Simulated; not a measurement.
**V2N3: energy landscapes**

This session takes V2N3 and sets out to break the symmetry and see whether a relaxation comes back.

Computed with an electronic-structure code (DFT PBEsol, scalar-relativistic, plane waves, PAW, unless a step's input says otherwise).

2 further runs of the same task are left out: 2 set aside as unsound or not needed.

### 1 The system as given

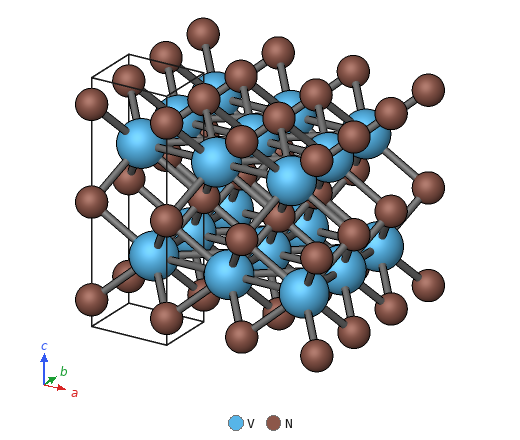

The starting structure, seen slightly off an axis (vanadium blue, nitrogen brown). 3×3×1 cells are drawn. Atoms on the faces are drawn again on the opposite ones.

Structure file:

```xyz
5
Lattice="2.7798 0.0000 0.0000 -1.3899 2.4074 0.0000 0.0000 0.0000 6.1964" Properties=species:S:1:pos:R:3 pbc="T T T"
V     1.3899    0.8025    1.8720
V     0.0000    1.6049    4.3243
N     0.0000    0.0000    3.0982
N     0.0000    0.0000    0.6657
N     0.0000    0.0000    5.5306
```

It goes back to an entry of the Materials Project, which need not be the stable form.

It is the result of an earlier relaxation at this level (volume 8.29 Å³/atom; gap on the mesh: none (metal)).

### 2 Zero of the scan

File input.yaml:

```yaml
crystal:
  lattice:
    - [2.779787005, 0.0, 0.0]
    - [-1.3898935025, 2.4073661634, 0.0]
    - [0.0, 0.0, 6.1963538523]
  atoms:
    - { symbol: V, position: [0.6666666667, 0.3333333333, 0.3021155177] }
    - { symbol: V, position: [0.3333333333, 0.6666666667, 0.6978844823] }
    - { symbol: "N", position: [0.0, 0.0, 0.5] }
    - { symbol: "N", position: [0.0, 0.0, 0.1074399113] }
    - { symbol: "N", position: [0.0, 0.0, 0.8925600887] }
basis:
  ecutwfc: 420
kpoints:
  mp_grid: { grid: [12, 12, 6] }
hamiltonian:
  xc: pbesol
scf:
  occupations: { method: gaussian, width: 0.15 }
output:
  forces: true
  stress: true
  eigenvalues: true
```

Command:

```bash
dft run input.yaml --threads 2 --pin off --max-ram 5120MiB --backend cpu --events-out ev --progress --plain --runs-dir out
```

The log of the run, cut to the lines that bear on the results:

```text
Warning: RAYON_NUM_THREADS=2 ignored (pool sized by the plan → 2); use --threads N
[...]
Pseudopotentials: kind: paw
Pseudopotential: V, paw, valence charge 13, recommended cutoff 420 eV (normal), V.paw
Pseudopotential: N, paw, valence charge 5, recommended cutoff 420 eV (normal), N.paw
Functional definition: PBEsol
[...]
Crystal: 5 atoms, lattice volume = 41.466 Å³
Basis set: ecut = 420 eV, 813 PW (Γ), exchange–correlation on 40×40×90 points (8 copies of the dense FFT grid, shifted against one another)
Bands: 26, of which v1, the nominal top of the filled ones, is band 21 counted from 1 (20 counted from 0)
Symmetry: 12 space group operations
Space group: P-3m1 (ITA 164), of the structure as read, at distance tolerance 3.5e-5 Å
k-points: 100 of 864
[...]
SCF iter   1: F=—  HF=-6910.889283 eV  |F-HF|=—  |Δ(HF+E_count)|=         —  Δρ=2.01e-2  dr2=1.63e-1  ethr=1.77e-3  ⟨swp⟩=5.0  Hψ=9675  notcnv=0
[...]
SCF iter   8: F=-6910.853788 eV  HF=-6910.853788 eV  |F-HF|=7.93e-9  |Δ(HF+E_count)|=   2.97e-8  Δρ=5.74e-6  dr2=1.55e-8  ethr=2.44e-10  ⟨swp⟩=8.1  Hψ=10504  notcnv=0
[...]
SCF converged after 8 iterations
Free energy (F): -6910.853788 eV
[...]
E sigma→0 (E₀):  -6910.841444 eV
Entropy (-TS):   -0.024688 eV (-4.938 meV/atom)
Fermi energy:    16.323073 eV
[...]
--- Forces (eV/Å), atoms counted from 1 ---
  atom   1  V      0.00000000     0.00000000    -0.01374020
  atom   2  V     -0.00000000    -0.00000000     0.01374020
  atom   3  N      0.00000000     0.00000000     0.00000000
  atom   4  N      0.00000000     0.00000000     0.00641101
  atom   5  N      0.00000000    -0.00000000    -0.00641101
[...]
--- Stress (GPa, compression-positive) ---
        0.081237       0.000000       0.000000
        0.000000       0.081237      -0.000000
        0.000000      -0.000000      -0.005387
  P = ⅓ Tr σ = 0.0524 GPa (0.524 kbar)
--- Band table (eV; the first three rows and the last of 100) ---
  k-point 0: bands = ["-48.0964", "-48.0584", "-22.1891", "-21.8922", "-21.8349", "-21.8349", "-21.8178", "-21.8178", "-4.2286", "-0.2969", "3.2630", "8.8973", "10.6926", "11.6311", "11.6311", "12.6896", "12.6896", "14.2670", "14.2670", "15.7022", "16.7313", "16.7313", "17.4389", [...]
[...]
```

Run time: 1.5 s. Hardware: 2 threads of Intel Xeon 6975P-C (Granite Rapids), shared host; peak memory 0.43 GiB.

The reference gives a free energy of -6910.8538 eV, pressure 0.05 GPa, largest force 0.014 eV/Å and gap on the mesh none (metal).

### 3 Breaking the symmetry

All atoms moved at random, sigma 0.25 Å a component. Displacements in the unstrained cell, with the mean shift removed:

| atom | ux (Å) | uy (Å) | uz (Å) |
| --- | --- | --- | --- |
| V1 | 0.164 | 0.131 | -0.106 |
| V2 | 0.233 | -0.053 | 0.233 |
| N3 | 0.101 | -0.303 | 0.180 |
| N4 | -0.371 | 0.388 | -0.212 |
| N5 | -0.126 | -0.163 | -0.094 |

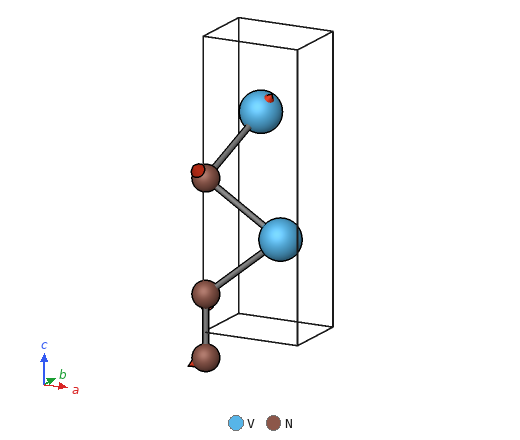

The displacements as arrows, enlarged. Each atom of the cell is drawn once.

### 4 The disturbed cell, one point

File input.yaml:

```yaml
crystal:
  lattice:
    - [2.779787005, 0.0, 0.0]
    - [-1.3898935025, 2.4073661634, 0.0]
    - [0.0, 0.0, 6.1963538523]
  atoms:
    - { symbol: V, position: [0.7527725422, 0.387656698, 0.2849383088] }
    - { symbol: V, position: [0.4062796442, 0.6446176383, 0.7354311749] }
    - { symbol: "N", position: [-0.0266763963, -0.125745347, 0.5290911592] }
    - { symbol: "N", position: [-0.0529626806, 0.1613363486, 0.073214015] }
    - { symbol: "N", position: [-0.0794131095, -0.0678653379, 0.8773253421] }
basis:
  ecutwfc: 420
kpoints:
  mp_grid: { grid: [12, 12, 6] }
hamiltonian:
  xc: pbesol
scf:
  occupations: { method: gaussian, width: 0.15 }
output:
  forces: true
  stress: true
  eigenvalues: true
```

Command:

```bash
dft run input.yaml --threads 2 --pin off --max-ram 5120MiB --backend cpu --events-out ev --progress --plain --runs-dir out
```

The log of the run, cut to the lines that bear on the results:

```text
Warning: RAYON_NUM_THREADS=2 ignored (pool sized by the plan → 2); use --threads N
[...]
[... 4 set-up lines as earlier in the session ...]
[...]
Crystal: 5 atoms, lattice volume = 41.466 Å³
Basis set: ecut = 420 eV, 813 PW (Γ), exchange–correlation on 40×40×90 points (8 copies of the dense FFT grid, shifted against one another)
Bands: 26, of which v1, the nominal top of the filled ones, is band 21 counted from 1 (20 counted from 0)
Symmetry: 1 space group operations
Space group: P1 (ITA 1), of the structure as read, at distance tolerance 3.5e-5 Å
k-points: 436 of 864 (time reversal used)
[...]
SCF iter   1: F=—  HF=-6905.210750 eV  |F-HF|=—  |Δ(HF+E_count)|=         —  Δρ=2.03e-2  dr2=1.64e-1  ethr=1.77e-3  ⟨swp⟩=4.9  Hψ=41207  notcnv=0
[...]
SCF iter   8: F=-6905.176540 eV  HF=-6905.176540 eV  |F-HF|=5.10e-8  |Δ(HF+E_count)|=   1.08e-7  Δρ=1.04e-5  dr2=7.29e-8  ethr=2.44e-10  ⟨swp⟩=7.3  Hψ=41835  notcnv=0
[...]
SCF converged after 8 iterations
Free energy (F): -6905.176540 eV
[...]
E sigma→0 (E₀):  -6905.161064 eV
Entropy (-TS):   -0.030952 eV (-6.190 meV/atom)
Fermi energy:    16.762928 eV
[...]
--- Forces (eV/Å), atoms counted from 1 ---
  atom   1  V     -3.66360426     0.15626851     4.44222531
  atom   2  V     -9.94498816    -6.67893687   -10.94506947
  atom   3  N      0.70859866     2.51309778    -2.23120229
  atom   4  N      4.38991328    -2.67726664    -1.36499388
  atom   5  N      8.51007325     6.68680977    10.09917918
[...]
--- Stress (GPa, compression-positive) ---
       45.960597      19.549712      11.587691
       19.549709      32.932335      34.135918
       11.587685      34.135919      65.250921
  P = ⅓ Tr σ = 48.0480 GPa (480.480 kbar)
--- Band table (eV; the first three rows and the last of 436) ---
[... band rows left out ...]
[...]
```

It took 9.6 s on 2 threads of Intel Xeon 6975P-C (Granite Rapids), shared host; peak memory 0.67 GiB.

### 5 Relaxing from there

Changes to input.yaml since step 4:

```diff
@@ -23 +23,5 @@
   eigenvalues: true
+relax:
+  adjacent_minimum: "off"
+  f_tol: 0.01
+  max_steps: 80
```

Command:

```bash
dft run input.yaml --threads 2 --pin off --max-ram 5120MiB --backend cpu --events-out ev --progress --plain --runs-dir out
```

The log of the run, cut to the lines that bear on the results:

```text
Warning: output.stress: scf.convergence.dr2_threshold = 1e-7 eV (the SCF's general default) is looser than the 5e-10 eV advised for a printed stress (1e-10 eV for each atom of the cell: 5). What an SCF threshold leaves in a stress goes as its square root, and in the free energy as the [...]
Warning: RAYON_NUM_THREADS=2 ignored (pool sized by the plan → 2); use --threads N
[...]
[... 4 set-up lines as earlier in the session ...]
[...]
Crystal: 5 atoms, lattice volume = 41.466 Å³
Basis set: ecut = 420 eV, 813 PW (Γ), exchange–correlation on 40×40×90 points (8 copies of the dense FFT grid, shifted against one another)
Bands: 26, of which v1, the nominal top of the filled ones, is band 21 counted from 1 (20 counted from 0)
[... 2 set-up lines as earlier in the session ...]
[...]
  atom   1  V     -0.00059068    -0.00070748    -0.00045780
  atom   2  V     -0.00085921    -0.00060030    -0.00182588
  atom   3  N     -0.00001171     0.00078513    -0.00101701
  atom   4  N      0.00001218     0.00043663    -0.00612674
  atom   5  N      0.00144948     0.00008603     0.00942809
[...]
--- Stress (GPa, compression-positive) ---
        0.082880       0.000229       0.001053
        0.000229       0.083145      -0.000303
        0.001053      -0.000303      -0.016766
  P = ⅓ Tr σ = 0.0498 GPa (0.498 kbar)
--- Band table (eV; the first three rows and the last of 436) ---
[... band rows left out ...]
[...]
--- Relaxed structure (7 steps of the walk, 7 accepted, 0 SCFs on fresh bases) ---
  F+E_penalty+E_count = -6910.85379224 eV   max|allowed force component| = 9.428e-3 eV/Å
  atoms:
    - { symbol: V, position: [0.666689789525776, 0.3333421126875956, 0.3020594972045307] }
    - { symbol: V, position: [0.3333449623100872, 0.6666768580338478, 0.6979474021655816] }
    - { symbol: N, position: [7.469494903349781e-6, -1.2349722513989204e-5, 0.50000880686326] }
    - { symbol: N, position: [-3.1560132191759174e-6, -8.746010288535525e-6, 0.10746037405258228] }
    - { symbol: N, position: [-3.906531754752095e-5, 2.125011359017249e-6, 0.8925239197140457] }
```

It took 73 s on 2 threads of Intel Xeon 6975P-C (Granite Rapids), shared host; peak memory 0.72 GiB.

Step by step:

```
step  energy from step 1 (eV/cell)  largest force component (eV/Å)
   1                        0.0000                         10.9439
   2                       -2.8299                          6.4109
   3                       -4.8824                          2.4674
   4                       -5.5887                          0.7952
   5                       -5.6771                          0.0954
   6                       -5.6773                          0.0094
   7                       -5.6773                          0.0094
```

Step 1 is the start.

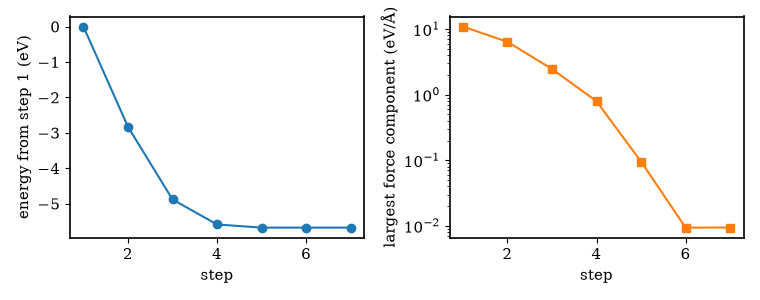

Energy and largest force along the relaxation.

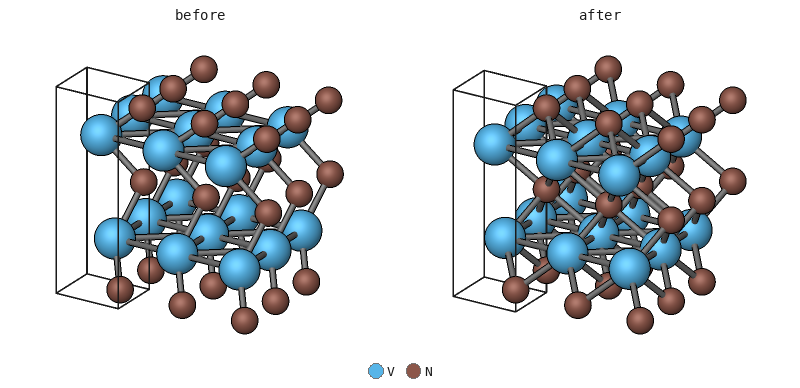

The structure before (left) and after (right) the relaxation, drawn at the same scale.

### 6 Breaking the symmetry

All atoms moved at random, sigma 0.25 Å a component, cell strained at random, sigma 0.1. Displacements in the unstrained cell, with the mean shift removed:

| atom | ux (Å) | uy (Å) | uz (Å) |
| --- | --- | --- | --- |
| V1 | 0.183 | -0.284 | 0.011 |
| V2 | -0.002 | 0.230 | 0.240 |
| N3 | 0.080 | 0.002 | -0.223 |
| N4 | -0.003 | 0.324 | -0.163 |
| N5 | -0.259 | -0.272 | 0.136 |

Strain (xx, yy, zz, yz, xz, xy; engineering shear): (-0.0085, 0.0213, -0.0880, -0.1707, 0.1153, -0.0163).

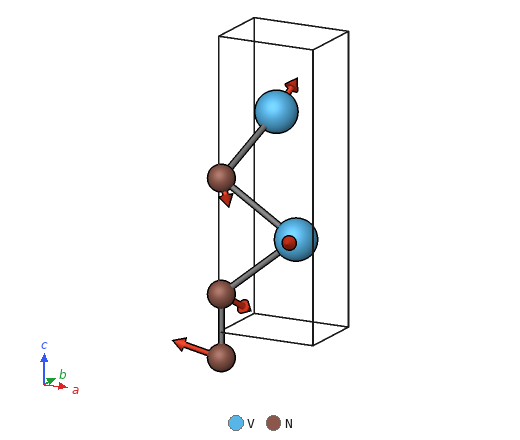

The displacements as arrows, enlarged. Each atom of the cell is drawn once.

### 7 The disturbed cell, one point

File input.yaml:

```yaml
crystal:
  lattice:
    - [2.7561963729, -0.0226562182, 0.1603161415]
    - [-1.3977190469, 2.4699998082, -0.2856374211]
    - [0.3573567109, -0.528886209, 5.6509983238]
  atoms:
    - { symbol: V, position: [0.6734177694, 0.2151623977, 0.3038353993] }
    - { symbol: V, position: [0.38049683, 0.7621833073, 0.736619574] }
    - { symbol: "N", position: [0.0293262945, 0.0007847576, 0.4639542273] }
    - { symbol: "N", position: [0.066262847, 0.1346881107, 0.081095849] }
    - { symbol: "N", position: [-0.1495037409, -0.1128185733, 0.9144949504] }
basis:
  ecutwfc: 420
kpoints:
  mp_grid: { grid: [12, 12, 6] }
hamiltonian:
  xc: pbesol
scf:
  occupations: { method: gaussian, width: 0.15 }
output:
  forces: true
  stress: true
  eigenvalues: true
```

Command:

```bash
dft run input.yaml --threads 2 --pin off --max-ram 5120MiB --backend cpu --events-out ev --progress --plain --runs-dir out
```

The log of the run, cut to the lines that bear on the results:

```text
Warning: RAYON_NUM_THREADS=2 ignored (pool sized by the plan → 2); use --threads N
[...]
[... 4 set-up lines as earlier in the session ...]
[...]
Crystal: 5 atoms, lattice volume = 37.855 Å³
Basis set: ecut = 420 eV, 739 PW (Γ), exchange–correlation on 40×40×80 points (8 copies of the dense FFT grid, shifted against one another)
Bands: 26, of which v1, the nominal top of the filled ones, is band 21 counted from 1 (20 counted from 0)
[... 1 set-up line as earlier in the session ...]
Space group: P1 (ITA 1), of the structure as read, at distance tolerance 3.4e-5 Å
k-points: 436 of 864 (time reversal used)
[...]
SCF iter   1: F=—  HF=-6902.379588 eV  |F-HF|=—  |Δ(HF+E_count)|=         —  Δρ=2.59e-2  dr2=2.80e-1  ethr=1.77e-3  ⟨swp⟩=5.1  Hψ=44529  notcnv=0
[...]
SCF iter   8: F=-6902.332870 eV  HF=-6902.332870 eV  |F-HF|=2.36e-9  |Δ(HF+E_count)|=   2.23e-8  Δρ=5.31e-6  dr2=8.30e-9  ethr=2.44e-10  ⟨swp⟩=6.4  Hψ=39494  notcnv=0
[...]
SCF converged after 8 iterations
Free energy (F): -6902.332870 eV
[...]
E sigma→0 (E₀):  -6902.317156 eV
Entropy (-TS):   -0.031427 eV (-6.285 meV/atom)
Fermi energy:    19.207851 eV
[...]
--- Forces (eV/Å), atoms counted from 1 ---
  atom   1  V     -4.36134004     4.14333909     6.06008513
  atom   2  V     -2.93896512    -1.88323793   -10.49782117
  atom   3  N     -1.71920379    -2.82753465     5.21406148
  atom   4  N     10.46565119     8.13845879    10.05881584
  atom   5  N     -1.44615545    -7.57100025   -10.83513544
[...]
--- Stress (GPa, compression-positive) ---
      122.958136      18.089328       6.356206
       18.089330      47.794319      30.903654
        6.356208      30.903656     193.459387
  P = ⅓ Tr σ = 121.4039 GPa (1214.039 kbar)
--- Band table (eV; the first three rows and the last of 436) ---
[... band rows left out ...]
[...]
```

Wall time 8.9 s (2 threads of Intel Xeon 6975P-C (Granite Rapids), shared host); peak memory 0.64 GiB.

(Continued in part 2 of 2.)
